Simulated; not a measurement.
Run report: C2H9BOSi, molecular dynamics (part 1 of 3)

The run: molecular dynamics of C2H9BOSi. Method and program: RKS revPBE/6-31G*.

The geometry comes from this level: PBE0-D4/def2-TZVP. Figures and captions count atoms from 1; the log counts them from 0 in places.

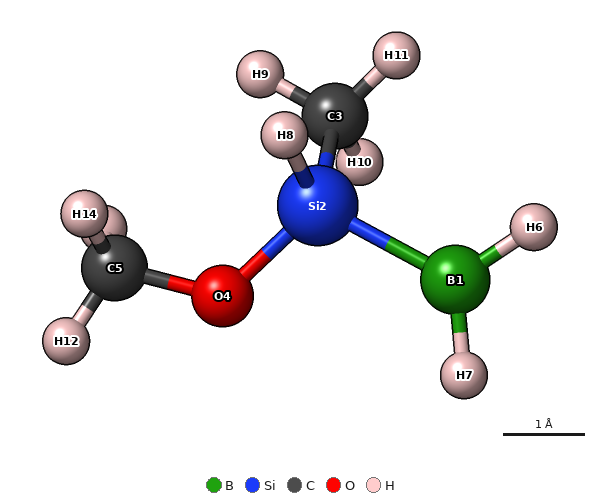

Fig. 1: The structure as given in the input (ball-and-stick view, seen at a tilt; atoms are numbered from 1 in the order of the input).

**Input file**
```yaml
crystal:
  periodic: [false, false, false]
  atoms:
    - {symbol: B, position_ang: [-0.434650, 1.470672, 1.918383]}
    - {symbol: Si, position_ang: [0.100742, 0.559037, 0.215998]}
    - {symbol: C, position_ang: [1.492875, -0.667432, 0.495494]}
    - {symbol: O, position_ang: [-1.219292, -0.173688, -0.457576]}
    - {symbol: C, position_ang: [-1.187061, -0.773659, -1.728048]}
    - {symbol: H, position_ang: [0.389952, 2.068789, 2.549334]}
    - {symbol: H, position_ang: [-1.549564, 1.459931, 2.349231]}
    - {symbol: H, position_ang: [0.607429, 1.598066, -0.743053]}
    - {symbol: H, position_ang: [1.797256, -1.136066, -0.443760]}
    - {symbol: H, position_ang: [1.196559, -1.457640, 1.189285]}
    - {symbol: H, position_ang: [2.365713, -0.157560, 0.911959]}
    - {symbol: H, position_ang: [-2.206403, -1.046879, -2.008302]}
    - {symbol: H, position_ang: [-0.574971, -1.683561, -1.730847]}
    - {symbol: H, position_ang: [-0.791585, -0.089109, -2.489300]}
basis:
  gaussian: {orbitals: "6-31G*"}
hamiltonian: {xc: {name: revPBE}}
md: {timestep: 1 fs, n_steps: 30, ensemble: nve, temperature: 500, initial_velocities: maxwell_boltzmann, seed: 940}
```

Machine: 4 threads of Arm Neoverse V2, 23 GiB of memory available, shared host.

Launch command:
```bash
dft run in.yaml --threads 4 --pin off --events-out ev --progress --plain --max-ram 10444MiB
```

**What the program printed**
```
Functional definition: revPBE
  name "revPBE"
  cite "Zhang & Yang, Phys. Rev. Lett. 80, 890 (1998) doi:10.1103/PhysRevLett.80.890"
  cite "Perdew, Burke & Ernzerhof, Phys. Rev. Lett. 77, 3865 (1996) doi:10.1103/PhysRevLett.77.3865"
  parameter kappa = 1.245
  parameter beta = 0.06672455060314922
  exchange = pbe_x(kappa = kappa, mu = beta*pi^2/3)
  correlation = pbe_c(beta = beta)
1220 factors; their error is unknown
mean field evaluation 1: about -12807.7527 eV, gradient 6.7e1 eV
mean field evaluation 2: about -12744.0035 eV, gradient 1.5e2 eV
mean field evaluation 4: about -12817.2536 eV, gradient 1.2e1 eV
mean field evaluation 8: about -12817.7196 eV, gradient 3.0e-1 eV
mean field evaluation 16: about -12817.6235 eV, gradient 4.0e-4 eV
mean field -12817.62352743 eV, -471.0389765356 hartree, gradient 7.6e-5 eV, S^2 0.000000; 0 other end points of the search recorded, 0 dependent functions left out
the calculation of the forces begins
reference -12817.62356620 eV, -471.0389779606 hartree; 24, 24 occupied and 73, 73 virtual orbitals, 1220 factors
md step     0: t =     0.00 fs  T =   500.0 K  F+E_penalty+E_count = -12817.62352743 eV  E_kin = 0.775560 eV  conserved = -12816.84796743 eV  (27 SCF iters)
these checks for a lower state are left out or cut short: starts, cluster_reference, orbital_swaps, neighbouring_geometries, increment
1220 factors; their error is unknown
mean field -12817.57268534 eV, -471.0371081236 hartree, gradient 2.2e-5 eV, S^2 0.000000; 0 other end points of the search recorded, 0 dependent functions left out
the calculation of the forces begins
reference -12817.57272432 eV, -471.0371095559 hartree; 24, 24 occupied and 73, 73 virtual orbitals, 1220 factors
md step     1: t =     1.00 fs  T =   470.4 K  F+E_penalty+E_count = -12817.57268534 eV  E_kin = 0.729578 eV  conserved = -12816.84310728 eV  (29 SCF iters)
[... from here on the SCF iterations and repeated set-up lines of each step are left out, up to the last step ...]
md step     2: t =     2.00 fs  T =   376.8 K  F+E_penalty+E_count = -12817.41858081 eV  E_kin = 0.584508 eV  conserved = -12816.83407255 eV  (30 SCF iters)
md step     3: t =     3.00 fs  T =   298.8 K  F+E_penalty+E_count = -12817.29312138 eV  E_kin = 0.463528 eV  conserved = -12816.82959310 eV  (30 SCF iters)
md step     4: t =     4.00 fs  T =   280.3 K  F+E_penalty+E_count = -12817.26638074 eV  E_kin = 0.434810 eV  conserved = -12816.83157066 eV  (29 SCF iters)
md step     5: t =     5.00 fs  T =   305.5 K  F+E_penalty+E_count = -12817.31075203 eV  E_kin = 0.473814 eV  conserved = -12816.83693835 eV  (30 SCF iters)
md step     6: t =     6.00 fs  T =   322.8 K  F+E_penalty+E_count = -12817.34312355 eV  E_kin = 0.500639 eV  conserved = -12816.84248444 eV  (29 SCF iters)
md step     7: t =     7.00 fs  T =   284.1 K  F+E_penalty+E_count = -12817.28346675 eV  E_kin = 0.440639 eV  conserved = -12816.84282787 eV  (29 SCF iters)
md step     8: t =     8.00 fs  T =   199.5 K  F+E_penalty+E_count = -12817.14221569 eV  E_kin = 0.309444 eV  conserved = -12816.83277152 eV  (29 SCF iters)
md step     9: t =     9.00 fs  T =   159.6 K  F+E_penalty+E_count = -12817.07268505 eV  E_kin = 0.247627 eV  conserved = -12816.82505819 eV  (30 SCF iters)
md step    10: t =    10.00 fs  T =   223.0 K  F+E_penalty+E_count = -12817.17996748 eV  E_kin = 0.345923 eV  conserved = -12816.83404421 eV  (30 SCF iters)
md step    11: t =    11.00 fs  T =   320.3 K  F+E_penalty+E_count = -12817.34046175 eV  E_kin = 0.496783 eV  conserved = -12816.84367923 eV  (29 SCF iters)
md step    12: t =    12.00 fs  T =   361.1 K  F+E_penalty+E_count = -12817.40379872 eV  E_kin = 0.560142 eV  conserved = -12816.84365701 eV  (29 SCF iters)
md step    13: t =    13.00 fs  T =   333.7 K  F+E_penalty+E_count = -12817.35614053 eV  E_kin = 0.517607 eV  conserved = -12816.83853314 eV  (30 SCF iters)
md step    14: t =    14.00 fs  T =   283.7 K  F+E_penalty+E_count = -12817.27263836 eV  E_kin = 0.440089 eV  conserved = -12816.83254941 eV  (29 SCF iters)
md step    15: t =    15.00 fs  T =   268.6 K  F+E_penalty+E_count = -12817.24594926 eV  E_kin = 0.416686 eV  conserved = -12816.82926339 eV  (30 SCF iters)
md step    16: t =    16.00 fs  T =   316.7 K  F+E_penalty+E_count = -12817.32382237 eV  E_kin = 0.491173 eV  conserved = -12816.83264900 eV  (30 SCF iters)
md step    17: t =    17.00 fs  T =   394.7 K  F+E_penalty+E_count = -12817.45362151 eV  E_kin = 0.612302 eV  conserved = -12816.84131935 eV  (30 SCF iters)
md step    18: t =    18.00 fs  T =   427.4 K  F+E_penalty+E_count = -12817.50958633 eV  E_kin = 0.662956 eV  conserved = -12816.84663064 eV  (29 SCF iters)
md step    19: t =    19.00 fs  T =   377.1 K  F+E_penalty+E_count = -12817.42488165 eV  E_kin = 0.584985 eV  conserved = -12816.83989633 eV  (30 SCF iters)
md step    20: t =    20.00 fs  T =   307.0 K  F+E_penalty+E_count = -12817.30541717 eV  E_kin = 0.476135 eV  conserved = -12816.82928228 eV  (30 SCF iters)
md step    21: t =    21.00 fs  T =   300.3 K  F+E_penalty+E_count = -12817.29862850 eV  E_kin = 0.465748 eV  conserved = -12816.83288083 eV  (29 SCF iters)
md step    22: t =    22.00 fs  T =   334.3 K  F+E_penalty+E_count = -12817.35975552 eV  E_kin = 0.518574 eV  conserved = -12816.84118125 eV  (29 SCF iters)
md step    23: t =    23.00 fs  T =   337.3 K  F+E_penalty+E_count = -12817.36493483 eV  E_kin = 0.523261 eV  conserved = -12816.84167430 eV  (30 SCF iters)
md step    24: t =    24.00 fs  T =   293.3 K  F+E_penalty+E_count = -12817.29265460 eV  E_kin = 0.455000 eV  conserved = -12816.83765435 eV  (31 SCF iters)
md step    25: t =    25.00 fs  T =   234.1 K  F+E_penalty+E_count = -12817.19709951 eV  E_kin = 0.363067 eV  conserved = -12816.83403264 eV  (30 SCF iters)
md step    26: t =    26.00 fs  T =   194.9 K  F+E_penalty+E_count = -12817.13463112 eV  E_kin = 0.302353 eV  conserved = -12816.83227809 eV  (31 SCF iters)
md step    27: t =    27.00 fs  T =   194.3 K  F+E_penalty+E_count = -12817.13411751 eV  E_kin = 0.301328 eV  conserved = -12816.83278970 eV  (31 SCF iters)
md step    28: t =    28.00 fs  T =   225.3 K  F+E_penalty+E_count = -12817.18625549 eV  E_kin = 0.349479 eV  conserved = -12816.83677681 eV  (31 SCF iters)
md step    29: t =    29.00 fs  T =   251.1 K  F+E_penalty+E_count = -12817.23156769 eV  E_kin = 0.389556 eV  conserved = -12816.84201143 eV  (30 SCF iters)
these checks for a lower state are left out or cut short: starts, cluster_reference, orbital_swaps, neighbouring_geometries, increment
1220 factors; their error is unknown
mean field -12817.20506991 eV, -471.0235985055 hartree, gradient 2.6e-5 eV, S^2 0.000000; 0 other end points of the search recorded, 0 dependent functions left out
the calculation of the forces begins
reference -12817.20511001 eV, -471.0235999792 hartree; 24, 24 occupied and 73, 73 virtual orbitals, 1220 factors
1220 factors; their error is unknown
mean field evaluation 256: about -12817.3010 eV, gradient 3.9e-1 eV
mean field -12817.20506991 eV, -471.0235985055 hartree, gradient 2.6e-5 eV, S^2 0.000000; 1 other end points of the search recorded, 0 dependent functions left out
the calculation of the forces begins
reference -12817.20511001 eV, -471.0235999792 hartree; 24, 24 occupied and 73, 73 virtual orbitals, 1220 factors
md step    30: t =    30.00 fs  T =   235.6 K  F+E_penalty+E_count = -12817.20506991 eV  E_kin = 0.365504 eV  conserved = -12816.83956598 eV  (30 SCF iters)
```

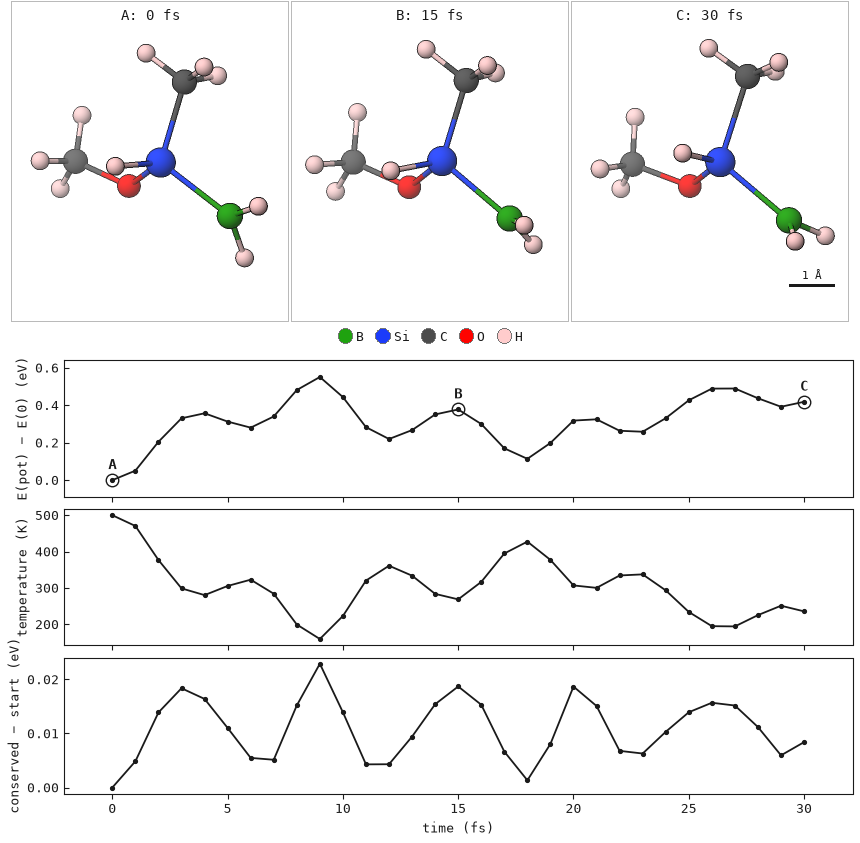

Fig. 2: Frames of the molecular dynamics (ball-and-stick, seen at a tilt) above the curves, on which the letters mark them. The trajectory kept here has 31 frames over 30 fs. The temperature starts at 500 K, ranges from 160 to 500 K and averages 293 K over the second half. The potential energy ends 0.418 eV above its first value. The conserved quantity stays within 0.023 eV. After an unweighted best fit of the last frame on the first, the root-mean-square displacement is 0.36 Å, and H6 has moved furthest (0.94 Å).

```
Total energy: -12817.20511001 eV, -471.0235999792 hartree
Atom 0 at    -0.476083     1.557984     1.922138 Å, force     0.297960     0.023629    -0.810210 eV/Å
Atom 1 at     0.109807     0.551158     0.206934 Å, force     1.054012    -0.717824     1.332929 eV/Å
Atom 2 at     1.622467    -0.725867     0.541896 Å, force    -1.668092     0.297214     1.671389 eV/Å
Atom 3 at    -1.267476    -0.226010    -0.445660 Å, force     0.485114     0.493724     0.316093 eV/Å
Atom 4 at    -1.259106    -0.717441    -1.795344 Å, force     1.928640     1.042138     0.738031 eV/Å
Atom 5 at    -0.165142     2.699051     2.162037 Å, force     0.207198     0.023324    -0.133788 eV/Å
Atom 6 at    -1.144520     1.062055     2.747445 Å, force    -0.527608    -0.491522     0.573848 eV/Å
Atom 7 at     0.924485     1.485364    -0.609600 Å, force    -0.395722     0.484760    -0.887170 eV/Å
Atom 8 at     1.976151    -1.090675    -0.404011 Å, force     0.653323    -0.191563    -0.785595 eV/Å
Atom 9 at     1.213137    -1.588970     1.107629 Å, force    -0.002148    -0.080305    -0.191746 eV/Å
Atom 10 at     2.424991    -0.344940     1.217796 Å, force    -0.137278     0.217316    -0.661390 eV/Å
Atom 11 at    -2.229338    -1.039384    -2.006679 Å, force    -2.077668    -0.462150    -0.680210 eV/Å
Atom 12 at    -0.590732    -1.571016    -1.891123 Å, force     0.438739    -0.508444    -0.114848 eV/Å
Atom 13 at    -0.903811     0.084529    -2.466841 Å, force    -0.256471    -0.130298    -0.367332 eV/Å
Dipole moment:     0.079590    -0.119097    -0.205263 e Å
```

**Trajectory as extended XYZ (Å, eV, eV/Å), 31 frames, from step=0 to step=30**
```
14
Properties=species:S:1:pos:R:3:forces:R:3 step=0 time_fs=0.0 energy=-12817.62353 temperature=500.0
B    -0.4346    1.4707    1.9184    0.0182  -0.0033  -0.0478
Si    0.1007    0.5590    0.2160    0.3928   0.5104   0.3411
C     1.4929   -0.6674    0.4955    0.1633  -0.0420   0.0469
O    -1.2193   -0.1737   -0.4576   -1.0208  -0.1677   0.2502
C    -1.1871   -0.7737   -1.7280    0.0380  -0.1007  -0.2648
H     0.3900    2.0688    2.5493    0.1666   0.1434   0.1621
H    -1.5496    1.4599    2.3492   -0.2486   0.0100   0.1245
H     0.6074    1.5981   -0.7431    0.1453   0.2474  -0.1724
H     1.7973   -1.1361   -0.4438    0.1294  -0.1899  -0.3053
H     1.1966   -1.4576    1.1893   -0.0751  -0.2912   0.2348
H     2.3657   -0.1576    0.9120    0.3294   0.1427   0.1493
H    -2.2064   -1.0469   -2.0083   -0.3898  -0.1143  -0.1247
H    -0.5750   -1.6836   -1.7308    0.2161  -0.3603  -0.0541
H    -0.7916   -0.0891   -2.4893    0.1352   0.2152  -0.3400
14
Properties=species:S:1:pos:R:3:forces:R:3 step=1 time_fs=1.0 energy=-12817.57268 temperature=470.4
B    -0.4385    1.4724    1.9161    0.8843   0.1026  -0.2356
Si    0.1068    0.5578    0.2197   -0.0275   0.4318   0.1711
C     1.4915   -0.6688    0.4971    0.2664  -0.3183  -0.4229
O    -1.2221   -0.1730   -0.4587   -0.8385  -0.2882   0.2381
C    -1.1862   -0.7715   -1.7321   -0.7243  -0.7430  -0.5576
H     0.3720    2.1016    2.5417    0.1651   0.1039   0.0811
H    -1.5113    1.4436    2.3612   -1.0904  -0.0539   0.4079
H     0.5545    1.5912   -0.7697    0.2930   0.2797  -0.1418
H     1.7933   -1.1322   -0.4691    0.0500   0.0734   0.3293
H     1.2086   -1.4621    1.1950   -0.1425  -0.2834   0.1303
H     2.3453   -0.1507    0.9335    0.5144   0.1691   0.0663
H    -2.2569   -1.0612   -2.0004    1.0173   0.2687   0.0631
H    -0.5639   -1.7097   -1.7459   -0.2593   0.3836  -0.0263
H    -0.7840   -0.0693   -2.4939   -0.1080  -0.1261  -0.1030
14
Properties=species:S:1:pos:R:3:forces:R:3 step=2 time_fs=2.0 energy=-12817.41858 temperature=376.8
B    -0.4415    1.4742    1.9136    1.5331   0.2566  -0.3307
Si    0.1129    0.5567    0.2235   -0.4178   0.4084  -0.0671
C     1.4903   -0.6704    0.4983    0.4390  -0.5150  -0.6371
O    -1.2254   -0.1725   -0.4596   -0.6567  -0.4025   0.2164
C    -1.1859   -0.7699   -1.7367   -1.1124  -1.0785  -0.6849
H     0.3556    2.1354    2.5349    0.1218   0.0351  -0.0255
H    -1.4834    1.4268    2.3772   -1.6719  -0.1352   0.6260
H     0.5044    1.5870   -0.7976    0.4089   0.2500  -0.0503
H     1.7898   -1.1277   -0.4913    0.0098   0.2597   0.8282
H     1.2192   -1.4694    1.2020   -0.1745  -0.1908  -0.0347
H     2.3299   -0.1423    0.9558    0.5467   0.1093  -0.0750
H    -2.2977   -1.0729   -1.9919    1.8820   0.5099   0.1087
H    -0.5553   -1.7321   -1.7612   -0.5913   0.9285   0.0114
H    -0.7775   -0.0507   -2.4995   -0.3168  -0.4355   0.1145
```

Timing: the run behind this (14 atoms in its input) took 31 s on 4 threads of Arm Neoverse V2. The machine was shared with other jobs. The program was a development build.
